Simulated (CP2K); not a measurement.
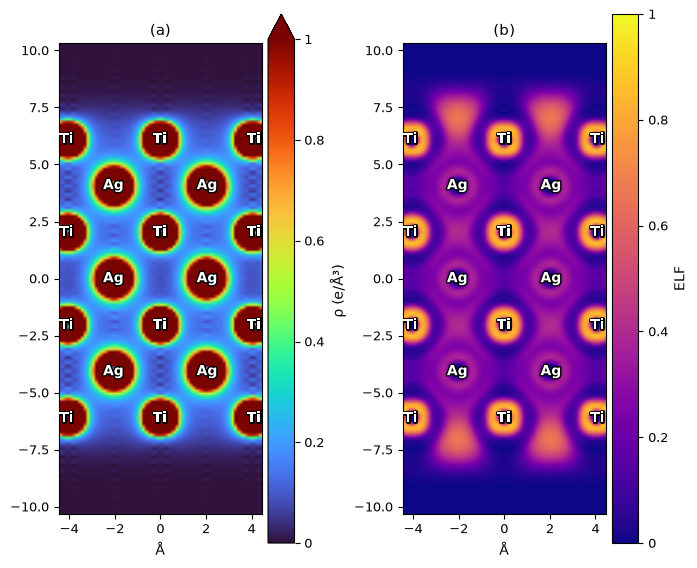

Ti₄Ag₃ (slab). (a) valence electron density; (b) electron localisation function on the (11̄0) plane of the calculation cell, a cut from vacuum to vacuum.

Not relaxed (largest force 0.6 eV/Å).

All numbers below come from Kohn-Sham DFT of a periodic cell, vdW-DF2, GTH-PBE with UZH-DZVP basis in CP2K.

The density is the valence pseudo-density of a pseudopotential calculation; it isn't the true density close to the nuclei.

What does the map show?

Answer. The plane passes through Ti and Ag nuclei.
Ti–Ag (2.89 Å): ρ is about 0.21 e/Å³ halfway; the ELF is about 0.25 at the midpoint (no shared electron pair shows on this line).
The density dies away to nearly zero in the vacuum.
The features right at Ti lie inside the core regions, where the map follows smoothed inner orbitals and isn't to be read closely.

Timing: the CP2K run behind this took 72 s (wall time) on 4 MPI ranks of Arm Neoverse V2. Command: `OMP_NUM_THREADS=1 mpirun -n 4 cp2k.psmp -i ti4ag3_workfunction.inp -o ti4ag3_workfunction.out`. The host was shared with other jobs.
